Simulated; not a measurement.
# SrSeO4 (P2_1/c) as a reference phase

Aim: the relaxed structure and energy per atom of SrSeO4 (P2_1/c), a reference for formation energies.

Program: an electronic-structure code. Level of theory: plane-wave PAW DFT, r2SCAN; relaxation of a reference phase for chemical potentials; PAW set soft_1. Results are calculated unless marked as measured.

### 1. Starting point

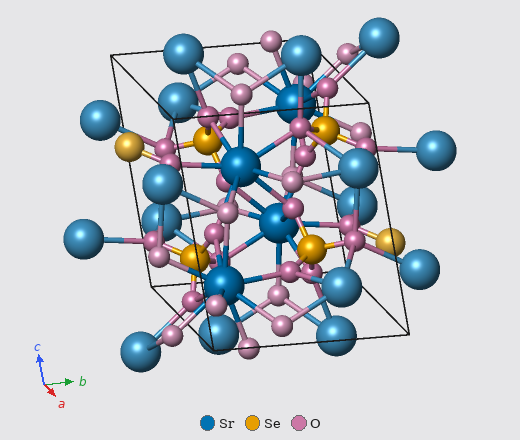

The cell as given, slightly off an axis (strontium blue, selenium orange, oxygen pink). Some periodic images of atoms are drawn too.

### 2. Reference phase

Cell and atoms are relaxed together, until forces and stress fall under their thresholds.

r2scan/input.yaml

```yaml
crystal:
  lattice:
    - [6.8787796, 0.0, 0.0]
    - [0.0, 7.3606757, 0.0]
    - [-5.2366326, 0.0, 6.9191291]
  atoms:
    - { symbol: Sr, position: [0.17771877, 0.65613278, 0.27848] }
    - { symbol: Sr, position: [0.82228123, 0.15613278, 0.22152] }
    - { symbol: Sr, position: [0.82228123, 0.34386722, 0.72152] }
    - { symbol: Sr, position: [0.17771877, 0.84386722, 0.77848] }
    - { symbol: Se, position: [0.69162351, 0.66470906, 0.30622333] }
    - { symbol: Se, position: [0.30837649, 0.16470906, 0.19377667] }
    - { symbol: Se, position: [0.30837649, 0.33529094, 0.69377667] }
    - { symbol: Se, position: [0.69162351, 0.83529094, 0.80622333] }
    - { symbol: O, position: [0.40978544, 0.71553231, 0.12315025] }
    - { symbol: O, position: [0.59021456, 0.21553231, 0.37684975] }
    - { symbol: O, position: [0.59021456, 0.28446769, 0.87684975] }
    - { symbol: O, position: [0.40978544, 0.78446769, 0.62315025] }
    - { symbol: O, position: [0.67165714, 0.61099048, 0.48134777] }
    - { symbol: O, position: [0.32834286, 0.11099048, 0.01865223] }
    - { symbol: O, position: [0.32834286, 0.38900952, 0.51865223] }
    - { symbol: O, position: [0.67165714, 0.88900952, 0.98134777] }
    - { symbol: O, position: [0.80850692, 0.99650042, 0.75253377] }
    - { symbol: O, position: [0.19149308, 0.49650042, 0.74746623] }
    - { symbol: O, position: [0.19149308, 0.00349958, 0.24746623] }
    - { symbol: O, position: [0.80850692, 0.50349958, 0.25253377] }
    - { symbol: O, position: [0.88578659, 0.66258738, 0.88531195] }
    - { symbol: O, position: [0.11421341, 0.16258738, 0.61468805] }
    - { symbol: O, position: [0.11421341, 0.33741262, 0.11468805] }
    - { symbol: O, position: [0.88578659, 0.83741262, 0.38531195] }
basis:
  ecutwfc: 500
  xc_grid: 2
hamiltonian:
  xc: r2scan
  pseudopotentials: { kind: paw, paw: { folder: soft_1 } }
kpoints:
  mp_grid: { grid: [5, 4, 4] }
scf:
  occupations: { method: fermi_dirac, width: 0.01 }
  max_iter: 150
output:
  forces: true
  stress: true
relax:
  f_tol: 0.01
  max_steps: 60
  cell: {}
checkpoint:
  write: "../r2scan.run"
  compress: false
  write_wavefunctions: false
  write_every: 100000
```

The run is started by

```console
> dft run input.yaml --threads 4 --pin off --max-ram 6594MiB --backend cpu --events-out ev --progress --plain --runs-dir out
```

Numbers of over 12 decimals in the logs are rounded to 6 here.

What it wrote:

```text
[... repeated set-up lines and file paths are left out, and long positions are rounded to six places ...]
Engine: dft, aarch64-unknown-linux-gnu
Pseudopotentials: kind: paw
Pseudopotential: Sr, paw, valence charge 10, recommended cutoff 500 eV (meta_gga), soft_1/Sr.paw
Pseudopotential: Se, paw, valence charge 16, recommended cutoff 500 eV (meta_gga), soft_1/Se.paw
Pseudopotential: O, paw, valence charge 6, recommended cutoff 500 eV (meta_gga), soft_1/O.paw
Functional definition: r2SCAN
  parameter k0 = 0.174
  parameter k1 = 0.065
  parameter a1 = 4.9479
  exchange = r2scan_x(k0 = k0, k1 = k1, a1 = a1)
  correlation = r2scan_c
Crystal: 24 atoms, lattice volume = 350.333 Å³
Basis set: ecut = 500 eV, 8907 PW (Γ), exchange–correlation on 108×108×128 points (8 copies of the dense FFT grid, shifted against one another)
Bands: 124, of which v1, the nominal top of the filled ones, is band 100 counted from 1 (99 counted from 0)
Symmetry: 4 space group operations
Space group: P21/c (ITA 14), of the structure as read, at distance tolerance 7.0e-5 Å
k-points: 33 of 80
Non-local potential: Sr, projectors of the file, l = 0: 3, l = 1: 2, l = 2: 2
Non-local potential: Se, projectors of the file, l = 0: 2, l = 1: 2, l = 2: 3, l = 3: 1
Non-local potential: O, projectors of the file, l = 0: 2, l = 1: 2, l = 2: 1
PAW form: soft (Blöchl's): semilocal exchange-correlation on the pseudo side does not see the compensation charge
PAW frozen core: Sr, regenerated for the run's functional (the file was generated under x = pbe(κ = 0.804, μ = 0.219515), c = pbe(β = 0.066725))
PAW frozen core: Se, regenerated for the run's functional (the file was generated under x = pbe(κ = 0.804, μ = 0.219515), c = pbe(β = 0.066725))
PAW frozen core: O, regenerated for the run's functional (the file was generated under x = pbe(κ = 0.804, μ = 0.219515), c = pbe(β = 0.066725))
PAW one-centre angular grid: Sr, 302 points (default); XC on 160 Gauss nodes
PAW one-centre angular grid: Se, 590 points (default); XC on 160 Gauss nodes
PAW one-centre angular grid: O, 302 points (default); XC on 160 Gauss nodes
Initial density: superposition of atomic densities (chi_scale 0.1, normalization cell, long waves kept (reshape's long-wave potential 0.04 eV rms))
Initial wavefunctions: pseudopotential atomic-orbital guess
Functional: x = r2scan, c = r2scan; τ floored in thin density (d = 2e-4 eV/Å³)
SCF iter   1: F=—  HF=-45248.498552 eV  |F-HF|=—  |Δ(HF+E_count)|=         —  Δρ=9.11e-2  dr2=4.92e1  dr2_τ=2.53e0  ethr=3.10e-3  ⟨swp⟩=9.1  Hψ=21936  notcnv=0  defer=162
preconditioner: auto → Resta (q_TF=auto, 2.485 Å⁻¹)  ε∞=3.3  [insulator: Δε(μ)=4.932 eV  Ē_g=15.964 eV  σ=0.010 eV  W_gap=1.00  n_scr=86 (ndim 8)  ℏωp=24.5 eV  f_vac=0.019  D(μ)=0.00/eV (n_scr^D=0)  ε∞_Penn≈3.3]
SCF iter   2: F=—  HF=-45236.031309 eV  |F-HF|=—  |Δ(HF+E_count)|=    1.25e1  Δρ=4.24e-2  dr2=8.79e0  dr2_τ=4.05e-1  ethr=3.10e-3  ⟨swp⟩=3.0  Hψ=7463  notcnv=0  defer=660
SCF iter   3: F=—  HF=-45233.693240 eV  |F-HF|=—  |Δ(HF+E_count)|=    2.34e0  Δρ=1.57e-2  dr2=1.15e0  dr2_τ=9.88e-2  ethr=3.10e-3  ⟨swp⟩=4.0  Hψ=7119  notcnv=0  defer=396
automatic band count: iteration 3 solves 116 bands in place of 124: the levels show a gap, and the empty bands left out lie too high to hold charge; the band table lists the bands solved (type scf.n_extra_bands for more)
SCF iter   4: F=—  HF=-45233.493402 eV  |F-HF|=—  |Δ(HF+E_count)|=   2.00e-1  Δρ=5.68e-3  dr2=1.26e-1  dr2_τ=5.53e-3  ethr=5.73e-4  ⟨swp⟩=3.0  Hψ=6072  notcnv=0  defer=396
SCF iter   5: F=—  HF=-45233.501237 eV  |F-HF|=—  |Δ(HF+E_count)|=   7.83e-3  Δρ=1.30e-3  dr2=9.42e-3  dr2_τ=5.67e-4  ethr=6.30e-5  ⟨swp⟩=3.5  Hψ=7872  notcnv=0  defer=396
SCF iter   6: F=—  HF=-45233.499460 eV  |F-HF|=—  |Δ(HF+E_count)|=   1.78e-3  Δρ=6.63e-4  dr2=1.46e-3  dr2_τ=1.47e-4  ethr=4.71e-6  ⟨swp⟩=3.0  Hψ=6996  notcnv=0  defer=396
SCF iter   7: F=—  HF=-45233.499681 eV  |F-HF|=—  |Δ(HF+E_count)|=   2.22e-4  Δρ=3.62e-4  dr2=4.03e-4  dr2_τ=4.26e-5  ethr=7.31e-7  ⟨swp⟩=3.0  Hψ=6171  notcnv=0  defer=396
SCF iter   8: F=—  HF=-45233.499629 eV  |F-HF|=—  |Δ(HF+E_count)|=   5.22e-5  Δρ=1.18e-4  dr2=4.76e-5  dr2_τ=3.45e-6  ethr=2.01e-7  ⟨swp⟩=3.0  Hψ=7802  notcnv=0  defer=396
SCF iter   9: F=—  HF=-45233.499720 eV  |F-HF|=—  |Δ(HF+E_count)|=   9.06e-5  Δρ=3.06e-5  dr2=5.34e-6  dr2_τ=3.45e-7  ethr=2.38e-8  ⟨swp⟩=2.0  Hψ=5670  notcnv=0  defer=396
SCF iter  10: F=—  HF=-45233.499720 eV  |F-HF|=—  |Δ(HF+E_count)|=   1.29e-7  Δρ=7.58e-6  dr2=2.57e-7  dr2_τ=1.44e-8  ethr=2.67e-9  ⟨swp⟩=2.0  Hψ=4998  notcnv=0  defer=396
SCF iter  11: F=—  HF=-45233.499720 eV  |F-HF|=—  |Δ(HF+E_count)|=   6.37e-8  Δρ=7.19e-6  dr2=1.45e-7  dr2_τ=1.48e-8  ethr=5.00e-11  ⟨swp⟩=6.0  Hψ=15024  notcnv=0
SCF iter  12: F=-45233.499720 eV  HF=-45233.499720 eV  |F-HF|=2.62e-10  |Δ(HF+E_count)|=   3.18e-8  Δρ=1.09e-6  dr2=3.50e-9  dr2_τ=3.81e-10  ethr=5.00e-11  ⟨swp⟩=6.0  Hψ=13834  notcnv=0
SCF 1 converged in 12 iterations: F = -45233.499720 eV  dr2 = 3.50e-9
  greatest PAW one-centre occupation: 1.000 electrons in one spin orbital (limit 2), on the Se atom at site 6 (counted from 0), in its partial waves of l = 2
relax step   1: F+E_penalty+E_count = -45233.49971953 eV  Δ(F+E_penalty+E_count) = +0.000e0 eV  max|allowed force component| = 2.518e-1 eV/Å  Δτ_max = 0.0000 Å  P = -1.261 GPa  Ω = 350.333 Å³  (12 SCF iters, dr2 threshold 1.00e-7 eV, accepted)
[... the SCF cycles and remarks between the steps are left out from here to the last step ...]
relax step   2: F+E_penalty+E_count = -45233.51516043 eV  Δ(F+E_penalty+E_count) = -1.544e-2 eV  max|allowed force component| = 1.259e-1 eV/Å  Δτ_max = 0.0306 Å  P = -0.687 GPa  Ω = 350.497 Å³  energy of the carried Pulay correction = -8.981e-5 eV  (6 SCF iters, dr2 threshold 2.40e-6 eV, accepted)
relax step   3: F+E_penalty+E_count = -45233.52270717 eV  Δ(F+E_penalty+E_count) = -7.547e-3 eV  max|allowed force component| = 2.321e-2 eV/Å  Δτ_max = 0.0157 Å  P = +0.020 GPa  Ω = 349.260 Å³  energy of the carried Pulay correction = +5.865e-4 eV  (6 SCF iters, dr2 threshold 1.63e-6 eV, accepted)
relax step   4: F+E_penalty+E_count = -45233.52272988 eV  Δ(F+E_penalty+E_count) = -2.271e-5 eV  max|allowed force component| = 2.423e-2 eV/Å  Δτ_max = 0.0063 Å  P = -0.040 GPa  Ω = 349.709 Å³  energy of the carried Pulay correction = +3.408e-4 eV  (7 SCF iters, dr2 threshold 3.37e-8 eV, accepted)
relax step   5: F+E_penalty+E_count = -45233.52306437 eV  Δ(F+E_penalty+E_count) = -3.345e-4 eV  max|allowed force component| = 3.743e-3 eV/Å  Δτ_max = 0.0024 Å  P = -0.005 GPa  Ω = 349.485 Å³  energy of the carried Pulay correction = +4.632e-4 eV  (6 SCF iters, dr2 threshold 3.67e-8 eV, accepted)
Initial wavefunctions: pseudopotential atomic-orbital guess (no wavefunctions were taken with the density)
iter 1 solved again at ethr=6.28e-7 eV; its pass at ethr=3.10e-3 eV (dr2=1.26e-3 eV) is discarded
SCF iter   1: F=—  HF=-45233.522554 eV  |F-HF|=—  |Δ(HF+E_count)|=         —  Δρ=9.05e-6  dr2=4.67e-8  dr2_τ=9.87e-8  ethr=6.28e-7  ⟨swp⟩=5.8  Hψ=35356  notcnv=0
eigensolver tolerance schedule: the retry pair's looser diagonalisation over-reported the residual by 26913.54 of it (diagonalisation noise at an unbounded share of the residual, at the tolerance the schedule requests for it); [...]
SCF iter   2: F=—  HF=-45233.522636 eV  |F-HF|=—  |Δ(HF+E_count)|=   8.24e-5  Δρ=4.73e-6  dr2=1.93e-8  dr2_τ=1.04e-8  ethr=2.33e-11  ⟨swp⟩=4.8  Hψ=12536  notcnv=0
SCF iter   3: F=—  HF=-45233.522636 eV  |F-HF|=—  |Δ(HF+E_count)|=   7.89e-9  Δρ=2.60e-6  dr2=3.47e-9  dr2_τ=2.95e-9  ethr=9.63e-12  ⟨swp⟩=2.0  Hψ=7303  notcnv=0
SCF iter   4: F=—  HF=-45233.522636 eV  |F-HF|=—  |Δ(HF+E_count)|=   7.52e-9  Δρ=4.26e-7  dr2=6.09e-10  dr2_τ=9.40e-11  ethr=1.74e-12  ⟨swp⟩=2.0  Hψ=7391  notcnv=0
SCF iter   5: F=-45233.522636 eV  HF=-45233.522636 eV  |F-HF|=7.28e-11  |Δ(HF+E_count)|=  1.75e-10  Δρ=2.00e-7  dr2=1.19e-10  dr2_τ=1.19e-11  ethr=1.00e-12  ⟨swp⟩=5.0  Hψ=15149  notcnv=0
SCF 6 converged in 5 iterations: F = -45233.522636 eV  dr2 = 1.19e-10
relax step   6: F+E_penalty+E_count = -45233.52263613 eV  Δ(F+E_penalty+E_count) = +4.282e-4 eV  max|allowed force component| = 3.719e-3 eV/Å  Δτ_max = 0.0000 Å  P = -0.004 GPa  Ω = 349.485 Å³  stress off target by 1.42e-2 GPa  SCF on the basis re-selected at this cell (its energy is not comparable with the rows above)  (5 SCF iters)
basis re-selected at this cell: Δ(F+E_penalty+E_count) = +4.282e-4 eV, ΔP = +0.001 GPa vs the last step (what re-selecting the basis moved, of the pressure what is left beyond the Pulay correction that the steps carried, after the strain that the cell walked [...]
SCF converged after 5 iterations
Free energy (F): -45233.522636 eV
Harris-Foulkes:  -45233.522636 eV  (|F-HF|=7.28e-11)
Internal energy: -45233.522636 eV  (E = F + TS)
E sigma→0 (E₀):  -45233.522636 eV
Fermi energy:    7.045575 eV
--- Per-component energies (eV) ---
  E_band       = -2554.606478
  E_kinetic    = 4101.629820
  E_local      = -21934.481863  (includes V_loc(G=0)·N_el)
  E_nonlocal   = 354.896983
  E_hartree    = 9585.221098
  E_xc         = -2123.449721
  E_vxc        = -2722.785767  (∫ρ·V_xc dr)
  E_paw        = -22052.801622  (= ΣΔE_a)
  E_vpaw       = -1692.666275  (= ΣTr[D̂ρ^β])
  E_aug_tail   = 0.004147  (compensation charges beyond the density's cutoff)
  E_vtau       = 168.354381  (kinetic-family band-sum trace: ∫τ·v_τ [+ j·A + Jᵃ·Aᵃ] dr)
  E_ewald      = -13156.387235
  E_core_change = -8.154243  (= ΣΔE_core)
  E_smearing   = -0.000000  (= −TS)
  E_closure    = 0.000000  (closes the sum)
  Σ components = -45233.522636   (vs F -45233.522636, Δ=0.00e0)
--- Forces (eV/Å), atoms counted from 1 ---
  atom   1  Sr    -0.00061595    -0.00048713     0.00089423
  atom   2  Sr     0.00061595    -0.00048713    -0.00089423
  atom   3  Sr     0.00061595     0.00048713    -0.00089423
  atom   4  Sr    -0.00061595     0.00048713     0.00089423
  atom   5  Se    -0.00013100    -0.00043184     0.00371907
  atom   6  Se     0.00013100    -0.00043184    -0.00371907
  atom   7  Se     0.00013100     0.00043184    -0.00371907
  atom   8  Se    -0.00013100     0.00043184     0.00371907
  atom   9  O     -0.00077939     0.00050975    -0.00334865
  atom  10  O      0.00077939     0.00050975     0.00334865
  atom  11  O      0.00077939    -0.00050975     0.00334865
  atom  12  O     -0.00077939    -0.00050975    -0.00334865
  atom  13  O      0.00144633     0.00089730    -0.00101075
  atom  14  O     -0.00144633     0.00089730     0.00101075
  atom  15  O     -0.00144633    -0.00089730     0.00101075
  atom  16  O      0.00144633    -0.00089730    -0.00101075
  atom  17  O      0.00166046     0.00091523    -0.00048411
  atom  18  O     -0.00166046     0.00091523     0.00048411
  atom  19  O     -0.00166046    -0.00091523     0.00048411
  atom  20  O      0.00166046    -0.00091523    -0.00048411
  atom  21  O     -0.00152352     0.00048578    -0.00043763
  atom  22  O      0.00152352     0.00048578     0.00043763
  atom  23  O      0.00152352    -0.00048578     0.00043763
  atom  24  O     -0.00152352    -0.00048578    -0.00043763
  max |Σ_I F_I| component: 4.34e-19 eV/Å
--- Stress (GPa, compression-positive) ---
        0.003851       0.000000       0.003396
        0.000000      -0.014222       0.000000
        0.003396       0.000000      -0.001890
  P = ⅓ Tr σ = -0.0041 GPa (-0.041 kbar)
--- Relaxed structure (5 steps of the walk, 5 accepted, 1 SCFs on fresh bases) ---
  F+E_penalty+E_count = -45233.52263613 eV   max|allowed force component| = 3.719e-3 eV/Å   (the final SCF, on the basis selected at the relaxed cell)
  cell:  # Å, volume = 349.4852 Å³
    - [6.868026, 1.7050236094413965e-18, 0.00774662]
    - [1.824469830366651e-18, 7.355749, 1.735519631366265e-19]
    - [-5.220654, -1.1348482249956635e-18, 6.911942]
  atoms:
    - { symbol: Sr, position: [0.178881, 0.656873, 0.279656] }
    - { symbol: Sr, position: [0.821119, 0.156873, 0.220344] }
    - { symbol: Sr, position: [0.821119, 0.343127, 0.720344] }
    - { symbol: Sr, position: [0.178881, 0.843127, 0.779656] }
    - { symbol: Se, position: [0.691648, 0.665017, 0.306626] }
    - { symbol: Se, position: [0.308352, 0.165017, 0.193374] }
    - { symbol: Se, position: [0.308352, 0.334983, 0.693374] }
    - { symbol: Se, position: [0.691648, 0.834983, 0.806626] }
    - { symbol: O, position: [0.411245, 0.715416, 0.124342] }
    - { symbol: O, position: [0.588755, 0.215416, 0.375658] }
    - { symbol: O, position: [0.588755, 0.284584, 0.875658] }
    - { symbol: O, position: [0.411245, 0.784584, 0.624342] }
    - { symbol: O, position: [0.671443, 0.609788, 0.480625] }
    - { symbol: O, position: [0.328557, 0.109788, 0.019375] }
    - { symbol: O, position: [0.328557, 0.390212, 0.519375] }
    - { symbol: O, position: [0.671443, 0.890212, 0.980625] }
    - { symbol: O, position: [0.808492, 0.995176, 0.752985] }
    - { symbol: O, position: [0.191508, 0.495176, 0.747015] }
    - { symbol: O, position: [0.191508, 0.004824, 0.247015] }
    - { symbol: O, position: [0.808492, 0.504824, 0.252985] }
    - { symbol: O, position: [0.883716, 0.662246, 0.885300] }
    - { symbol: O, position: [0.116284, 0.162246, 0.614700] }
    - { symbol: O, position: [0.116284, 0.337754, 0.114700] }
    - { symbol: O, position: [0.883716, 0.837754, 0.385300] }
```

The job ended after 4.7 min (4 threads of Arm Neoverse V1, shared host; peak memory 2.5 GiB).

The steps of the relaxation:

```tsv
step	energy less that of the first step (eV)	largest force component (eV/Å)	pressure (GPa)	volume (Å³)
1	0.0000	0.2518	-1.26	350.33
2	-0.0154	0.1259	-0.69	350.50
3	-0.0230	0.0232	0.02	349.26
4	-0.0230	0.0242	-0.04	349.71
5	-0.0233	0.0037	-0.01	349.49
6*	-0.0229	0.0037	0.00	349.49
```

Relaxation steps marked * repeat the geometry before them on a plane-wave basis chosen anew for their cell, so energy and pressure can jump there.

Forces are held to the 4 operations that the run works with; a distortion that breaks them can't arise in this run.

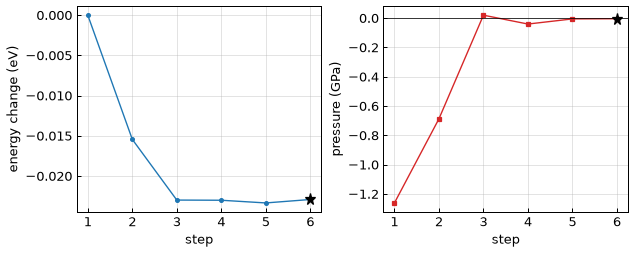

Energy and pressure along the relaxation. Stars mark steps on a basis chosen anew.

```tsv
cell as run	before	after	change
a (Å)	6.879	6.868	-0.2 %
b (Å)	7.361	7.356	-0.1 %
c (Å)	8.677	8.662	-0.2 %
β (°)	127.12	127.00	-0.1 %
volume (Å³/atom)	14.60	14.56	-0.2 %
```

The atoms that moved most (Å, as changes of fractional coordinates times the final cell):

```tsv
atom	dx	dy	dz	length
O24	-0.014	0.003	0.000	0.014
O23	0.014	0.003	0.000	0.014
O21	-0.014	-0.003	0.000	0.014
O22	0.014	-0.003	0.000	0.014
O18	0.002	-0.010	-0.003	0.011
O19	0.002	0.010	-0.003	0.011
O17	-0.002	-0.010	0.003	0.011
O20	-0.002	0.010	0.003	0.011
```

The relaxed structure:

```xyz
24
Lattice="6.8680 0.0000 0.0077 0.0000 7.3557 0.0000 -5.2207 0.0000 6.9119" Properties=species:S:1:pos:R:3 pbc="T T T"
Sr   -0.2314    4.8318    1.9344
Sr    4.4891    1.1539    1.5294
Sr    1.8788    2.5240    4.9853
Sr   -2.8418    6.2018    5.3903
Se    3.1495    4.8917    2.1247
Se    1.1082    1.2138    1.3390
Se   -1.5021    2.4640    4.7949
Se    0.5391    6.1419    5.5807
O     2.1753    5.2624    0.8626
O     2.0824    1.5845    2.6011
O    -0.5279    2.0933    6.0571
O    -0.4350    5.7712    4.3186
O     2.1023    4.4854    3.3273
O     2.1554    0.8076    0.1365
O    -0.4549    2.8703    3.5924
O    -0.5080    6.5482    6.7832
O     1.6217    7.3203    5.2108
O    -2.5846    3.6424    5.1648
O     0.0257    0.0355    1.7088
O     4.2320    3.7134    1.7549
O     1.4475    4.8713    6.1260
O    -2.4105    1.1934    4.2497
O     0.1998    2.4844    0.7937
O     4.0579    6.1623    2.6700
```

Numbers from this step:

- energy per atom on the program's zero: -1884.7301 eV

The relaxation ends with a largest force component of 0.0037 eV/Å and a pressure of 0.00 GPa.

### 3. What came out

* formation energy from Sr (fcc), Se (trigonal (grey) selenium) and O (O2 molecule): -1.858 eV/atom
* volume per atom, start and end: 14.60 and 14.56 Å³
* cell vectors at the end, lengths: 6.868, 7.356, 8.662 Å

The cell shrank by 0.2 % in volume. From the first step to the last the energy fell by 0.023 eV, across changes of basis, and the largest move was 0.014 Å (O24 and 3 other atoms alike). The energy per atom is on the program's own zero and has a meaning only in differences between runs alike.

[Logs are printed without paths, hosts, clocks, repeated set-up lines and the standing remarks that a program may print on its own settings, such as how far it seeks lower states.]

[Elemental Th, Pa, Ac and Ra were run at their measured lattice, without relaxation.]

[Hosts, paths, dates, database ids (printed as entryN), source tags and the programs' standing remarks are cut or masked in the printed files.]
